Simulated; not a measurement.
## Single-point calculation of BN

BN (F-43m, 2 atoms in the cell), computed with DFT, r2SCAN, plane waves, PAW, spin-polarised.

The structure derives from an entry of the Crystallography Open Database.

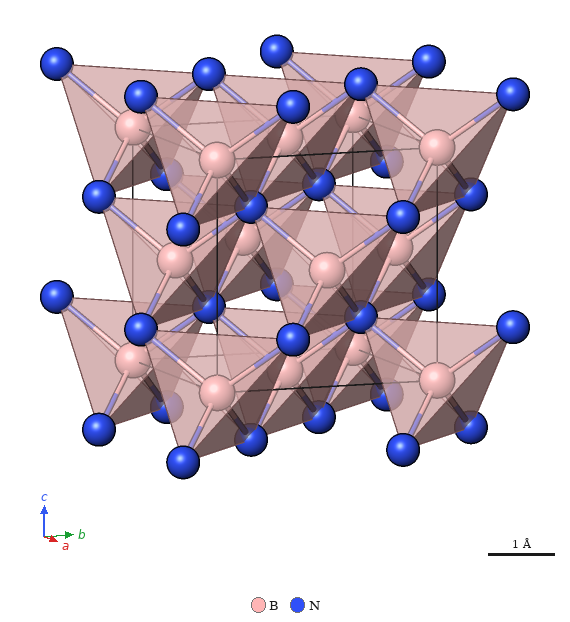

**Figure 1.** The structure as given in the input (polyhedral view of the cell 4 times as large as that of the calculation, set on its symmetry axes, seen slightly off an axis; polyhedra are completed across the faces of the cell).

Input file:
```yaml
crystal:
  lattice:
    - [0.0, 1.8048042025, 1.8048042025]
    - [1.8048042025, 0.0, 1.8048042025]
    - [1.8048042025, 1.8048042025, 0.0]
  atoms:
    - { symbol: B, position: [0.0, 0.0, 0.0] }
    - { symbol: "N", position: [0.75, 0.75, 0.75] }
basis:
  ecutwfc: 500
  ecutrho_ratio: 4
kpoints:
  mp_grid: { grid: [12, 12, 12] }
hamiltonian:
  xc: r2scan
scf:
  occupations: { method: gaussian, width: 0.05 }
output:
  forces: true
  stress: true
  write_density: true
  write_potential: true
  elf: true
  volumetric_format: npy
magnetization:
  spin_polarized: true
```

Machine: 4 threads of Arm Neoverse V1, 24 GiB of memory available, shared host.

Launch command:
```bash
dft run input.yaml --threads 4 --pin off --max-ram 7168MiB --backend cpu --events-out ev --progress --plain --runs-dir out
```

The program's output:
```
Engine: dft, aarch64-unknown-linux-gnu
Pseudopotentials: kind: paw
Pseudopotential: B, paw, valence charge 3, recommended cutoff 500 eV (meta_gga), B.paw
Pseudopotential: N, paw, valence charge 5, recommended cutoff 500 eV (meta_gga), N.paw
Functional definition: r2SCAN
  parameter k0 = 0.174
  parameter k1 = 0.065
  parameter a1 = 4.9479
  exchange = r2scan_x(k0 = k0, k1 = k1, a1 = a1)
  correlation = r2scan_c
Crystal: 2 atoms, lattice volume = 11.758 Å³
Basis set: ecut = 500 eV, 307 PW (Γ), exchange–correlation on 80×80×80 points (64 copies of the dense FFT grid, shifted against one another)
Bands: 8, of which v1, the nominal top of the filled ones, is band 4 counted from 1 (3 counted from 0)
Symmetry: 24 space group operations
Space group: F-43m (ITA 216), of the structure as read, at distance tolerance 2.3e-5 Å
k-points: 72 of 1728 (time reversal used)
Non-local potential: B, projectors of the file, l = 0: 2, l = 1: 2, l = 2: 1
Non-local potential: N, projectors of the file, l = 0: 2, l = 1: 2, l = 2: 1
PAW form: soft (Blöchl's): semilocal exchange-correlation on the pseudo side does not see the compensation charge
PAW frozen core: B, regenerated for the run's functional (the file was generated under x = pbe(κ = 0.804, μ = 0.2195149727645171), c = pbe(β = 0.06672455060314922))
PAW frozen core: N, regenerated for the run's functional (the file was generated under x = pbe(κ = 0.804, μ = 0.2195149727645171), c = pbe(β = 0.06672455060314922))
PAW one-centre angular grid: B, 302 points (default); XC on 160 Gauss nodes
PAW one-centre angular grid: N, 302 points (default); XC on 160 Gauss nodes
Initial density: superposition of atomic densities (chi_scale 0.1, normalization cell, long waves kept (reshape's long-wave potential 0.00 eV rms))
Initial wavefunctions: pseudopotential atomic-orbital guess
Functional: x = r2scan, c = r2scan; τ floored in thin density (d = 2e-4 eV/Å³)
SCF iter   1: F=—  HF=-544.272372 eV  |F-HF|=—  |Δ(HF+E_count)|=         —  Δρ=7.28e-2 (↑7.28e-2 ↓7.28e-2)  dr2=2.01e0  dr2_τ=1.27e-1  dr2_m=0.00e0  M=0.000 μB ∫|m|=0.000 μB  β_m=0.30  ethr=3.10e-3  ⟨swp⟩=4.7  Hψ=3877  notcnv=0
preconditioner: auto → none  [insulator: Δε(μ)=5.899 eV  Ē_g=21.704 eV  σ=0.050 eV  W_gap=1.00  n_scr=0 (ndim 8)  ℏωp=30.6 eV  f_vac=0.000  D(μ)=0.00/eV (n_scr^D=0)  ε∞_Penn≈3.0]
SCF iter   2: F=—  HF=-543.976754 eV  |F-HF|=—  |Δ(HF+E_count)|=   2.96e-1  Δρ=3.90e-2 (↑3.90e-2 ↓3.90e-2)  dr2=4.77e-1  dr2_τ=8.68e-3  dr2_m=0.00e0  M=0.000 μB ∫|m|=0.000 μB  β_m=0.43  ethr=3.10e-3  ⟨swp⟩=2.4  Hψ=1714  notcnv=0
SCF iter   3: F=—  HF=-543.999479 eV  |F-HF|=—  |Δ(HF+E_count)|=   2.27e-2  Δρ=1.46e-2 (↑1.46e-2 ↓1.46e-2)  dr2=5.04e-2  dr2_τ=1.10e-3  dr2_m=0.00e0  M=0.000 μB ∫|m|=0.000 μB  β_m=0.57  ethr=3.10e-3  ⟨swp⟩=2.6  Hψ=1110  notcnv=0
SCF iter   4: F=—  HF=-544.006553 eV  |F-HF|=—  |Δ(HF+E_count)|=   7.07e-3  Δρ=1.51e-3 (↑1.51e-3 ↓1.51e-3)  dr2=4.60e-4  dr2_τ=1.01e-5  dr2_m=0.00e0  M=0.000 μB ∫|m|=0.000 μB  β_m=0.78  ethr=6.30e-4  ⟨swp⟩=3.2  Hψ=1164  notcnv=0
SCF iter   5: F=—  HF=-544.006606 eV  |F-HF|=—  |Δ(HF+E_count)|=   5.28e-5  Δρ=2.40e-4 (↑2.40e-4 ↓2.40e-4)  dr2=8.54e-6  dr2_τ=6.27e-7  dr2_m=0.00e0  M=0.000 μB ∫|m|=0.000 μB  β_m=0.81  ethr=5.75e-6  ⟨swp⟩=2.0  Hψ=865  notcnv=0
SCF iter   6: F=—  HF=-544.006617 eV  |F-HF|=—  |Δ(HF+E_count)|=   1.11e-5  Δρ=2.68e-5 (↑2.68e-5 ↓2.68e-5)  dr2=9.59e-8  dr2_τ=2.78e-9  dr2_m=0.00e0  M=0.000 μB ∫|m|=0.000 μB  β_m=0.91  ethr=1.25e-9  ⟨swp⟩=7.0  Hψ=4211  notcnv=0
SCF iter   7: F=-544.006617 eV  HF=-544.006617 eV  |F-HF|=4.64e-11  |Δ(HF+E_count)|=   2.09e-7  Δρ=1.20e-6 (↑1.20e-6 ↓1.20e-6)  dr2=3.88e-10  dr2_τ=6.03e-12  dr2_m=0.00e0  M=0.000 μB ∫|m|=0.000 μB  ethr=1.20e-9  ⟨swp⟩=5.0  Hψ=2858  notcnv=0
SCF 1 converged in 7 iterations: F = -544.006617 eV  dr2 = 3.88e-10
  greatest PAW one-centre occupation: 0.797 electrons in one spin orbital (limit 2), on the N atom at site 1 (counted from 0), in its partial waves of l = 0
SCF converged after 7 iterations
Magnetization: 0.0000 μB (4.0000 up, 4.0000 down)
Absolute magnetization: 0.0000 μB (∫|ρ↑−ρ↓|)
Spin contamination: 0.0000 ħ² per cell (⟨S²⟩ above its minimum at these occupations)
Per-site moments (μB) at R_I (Å): [(0.0, 0.6447400938915395), (0.0, 0.6447400938915395)]
Free energy (F): -544.006617 eV
Harris-Foulkes:  -544.006617 eV  (|F-HF|=4.64e-11)
Internal energy: -544.006617 eV  (E = F + TS)
E sigma→0 (E₀):  -544.006617 eV
Fermi energy:    13.582586 eV
--- Per-component energies (eV) ---
  E_band       = 22.332493
  E_kinetic    = 186.171712
  E_local      = -174.768088  (includes V_loc(G=0)·N_el)
  E_nonlocal   = 55.887316
  E_hartree    = 49.520181
  E_xc         = -92.367536
  E_vxc        = -127.842184  (∫ρ·V_xc dr)
  E_paw        = -209.482251  (= ΣΔE_a)
  E_vpaw       = -23.157135  (= ΣTr[D̂ρ^β])
  E_aug_tail   = 0.000018  (compensation charges beyond the density's cutoff)
  E_vtau       = 7.000583  (kinetic-family band-sum trace: ∫τ·v_τ [+ j·A + Jᵃ·Aᵃ] dr)
  E_ewald      = -358.919961
  E_core_change = -0.048007  (= ΣΔE_core)
  E_smearing   = -0.000000  (= −TS)
  E_closure    = -0.000000  (closes the sum)
  Σ components = -544.006617   (vs F -544.006617, Δ=0.00e0)
--- Forces (eV/Å), atoms counted from 1 ---
  atom   1  B     -0.00000000     0.00000000     0.00000000
  atom   2  N      0.00000000     0.00000000    -0.00000000
  max |Σ_I F_I| component: 5.92e-16 eV/Å
--- Stress (GPa, compression-positive) ---
        0.042027       0.000000      -0.000000
        0.000000       0.042027       0.000000
       -0.000000       0.000000       0.042027
  P = ⅓ Tr σ = 0.0420 GPa (0.420 kbar)
--- Band table (eV; the first three rows and the last of 144) ---
  k-point 0 ↑: bands = ["-10.2590", "11.0811", "11.0811", "11.0811", "20.6684", "20.6684", "20.6684", "22.1771"]
  k-point 1 ↑: bands = ["-10.0836", "10.1269", "10.8946", "10.8946", "20.8835", "20.9566", "20.9566", "22.7767"]
  k-point 2 ↑: bands = ["-9.5641", "7.9283", "10.4389", "10.4389", "21.1858", "21.6265", "21.6265", "24.2142"]
  k-point 71 ↓: bands = ["-4.2270", "3.0932", "3.8458", "4.3781", "21.4487", "25.3950", "26.5906", "26.7170"]
```

File rho_z.tsv:
```
# z_ang	rho[e/angstrom^3]	rho_spin[e/angstrom^3]
# format = dft-planar-average/11
# lattice	0.000000000	1.804804202	1.804804202
# lattice	1.804804202	0.000000000	1.804804202
# lattice	1.804804202	1.804804202	0.000000000
# sites	2
# site	5	0.000000000	0.000000000	0.000000000
# site	7	2.707206304	2.707206304	2.707206304
0.000000	7.289363e-1	0.000000e0
0.127619	5.897683e-1	0.000000e0
0.255238	4.817836e-1	0.000000e0
0.382857	4.053626e-1	0.000000e0
0.510476	3.556477e-1	0.000000e0
0.638095	3.279995e-1	0.000000e0
0.765714	3.205779e-1	0.000000e0
0.893333	3.349220e-1	0.000000e0
1.020951	3.738752e-1	0.000000e0
1.148570	4.404371e-1	0.000000e0
1.276189	5.371960e-1	0.000000e0
1.403808	6.607015e-1	0.000000e0
1.531427	7.960247e-1	0.000000e0
1.659046	9.238933e-1	0.000000e0
1.786665	1.032440e0	0.000000e0
1.914284	1.113320e0	0.000000e0
2.041903	1.149930e0	0.000000e0
2.169522	1.122680e0	0.000000e0
2.297141	1.027674e0	0.000000e0
2.424760	8.850005e-1	0.000000e0
```

File v_z.tsv:
```
# z_ang	v_es[eV]	v_tot_up[eV]	v_tot_dn[eV]
# format = dft-planar-average/11
# xc	r2scan
# density_cutoff_ev	2000
# datasets	B=:simpson_from_first_knot:soft:shift=0	N=:simpson_from_first_knot:soft:shift=0
# lattice	0.000000000	1.804804202	1.804804202
# lattice	1.804804202	0.000000000	1.804804202
# lattice	1.804804202	1.804804202	0.000000000
# sites	2
# site	5	0.000000000	0.000000000	0.000000000
# site	7	2.707206304	2.707206304	2.707206304
0.000000	-3.895791e0	-1.892471e1	-1.892471e1
0.127619	-1.757967e0	-1.575668e1	-1.575668e1
0.255238	5.486984e-1	-1.230225e1	-1.230225e1
0.382857	2.918808e0	-8.867682e0	-8.867682e0
0.510476	5.425165e0	-5.607479e0	-5.607479e0
0.638095	7.861536e0	-2.694806e0	-2.694806e0
0.765714	9.792248e0	-6.206808e-1	-6.206808e-1
0.893333	1.098902e1	4.035728e-1	4.035728e-1
1.020951	1.128461e1	3.882905e-1	3.882905e-1
1.148570	1.051798e1	-9.076100e-1	-9.076100e-1
1.276189	8.765966e0	-3.481977e0	-3.481977e0
1.403808	6.301127e0	-6.903227e0	-6.903227e0
1.531427	3.538305e0	-1.059406e1	-1.059406e1
1.659046	7.977230e-1	-1.408916e1	-1.408916e1
1.786665	-1.771865e0	-1.728229e1	-1.728229e1
1.914284	-4.031959e0	-2.012226e1	-2.012226e1
2.041903	-5.745222e0	-2.217300e1	-2.217300e1
2.169522	-6.640770e0	-2.312742e1	-2.312742e1
2.297141	-6.571620e0	-2.294426e1	-2.294426e1
2.424760	-5.590364e0	-2.148252e1	-2.148252e1
```

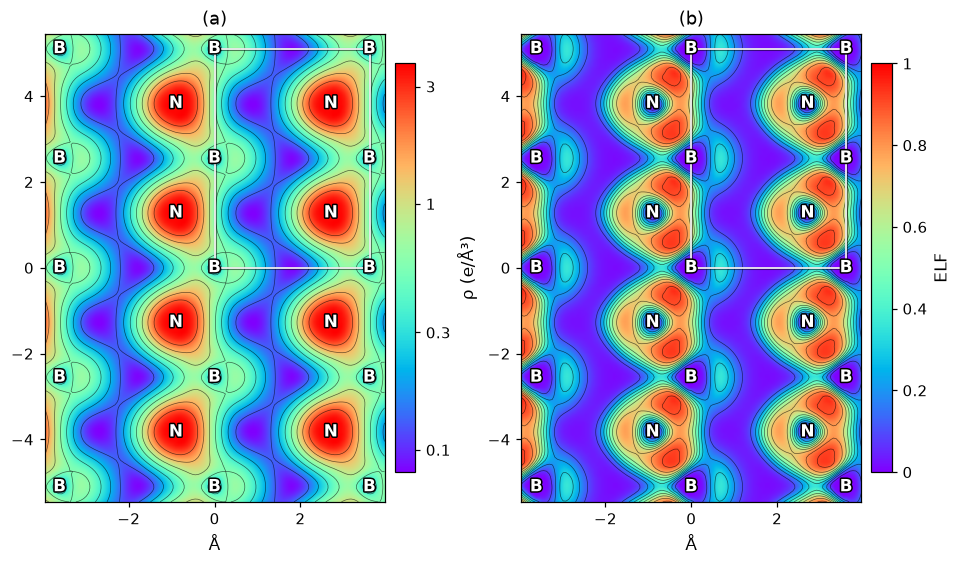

**Figure 2.** (a) valence pseudo-density; (b) electron localisation function on the (110) plane of the conventional cell. Atoms in the plane: B and N. Away from the nuclei the density in this plane falls to 0.08 e/Å³ at its lowest. Core electrons are frozen (PAW), so the fields are smoothed inside the atomic spheres.

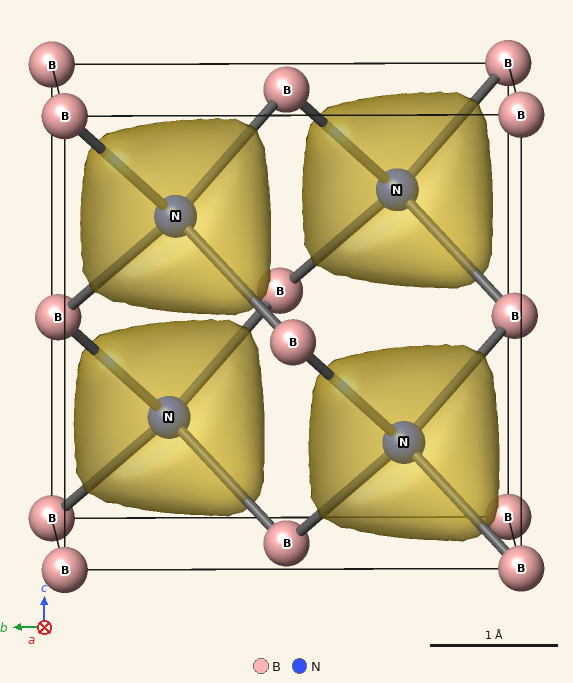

**Figure 3.** Isosurface of the valence electron density at 1 e/Å³ (yellow), seen at an oblique angle. Sticks mark near contacts. The outline is the cell set on symmetry axes. At this value the density breaks into separate islands; it holds about 50 % of the electrons treated as valence. On the grid the lowest density along these lines, outside the cores, is 1.2 e/Å³ (B–N, 1.56 Å).

Key numbers:

```json
{"quantity": "outcome", "value": "converged"}
{"quantity": "space group (tolerance 0.01 Å)", "value": "F-43m (216)"}
{"quantity": "electrons treated", "value": "8"}
{"quantity": "free energy", "value": "−544.0066 eV"}
{"quantity": "Fermi energy", "value": "13.583 eV"}
{"quantity": "gap on the k-point mesh", "value": "5.00 eV"}
{"quantity": "net moment of the cell", "value": "0.00 μB"}
{"quantity": "integrated absolute moment", "value": "0.00 μB"}
{"quantity": "pressure", "value": "0.04 GPa"}
{"quantity": "largest force (length of the vector)", "value": "under 0.001 eV/Å"}
{"quantity": "wall time", "value": "1 s (CPU time 3.3 s)"}
{"quantity": "peak memory", "value": "0.3 GiB"}
```

Notes:

Settings chosen away from the usual ones: magnetization = {"spin_polarized": true}. The program warns: spin is on but no starting moments are given.
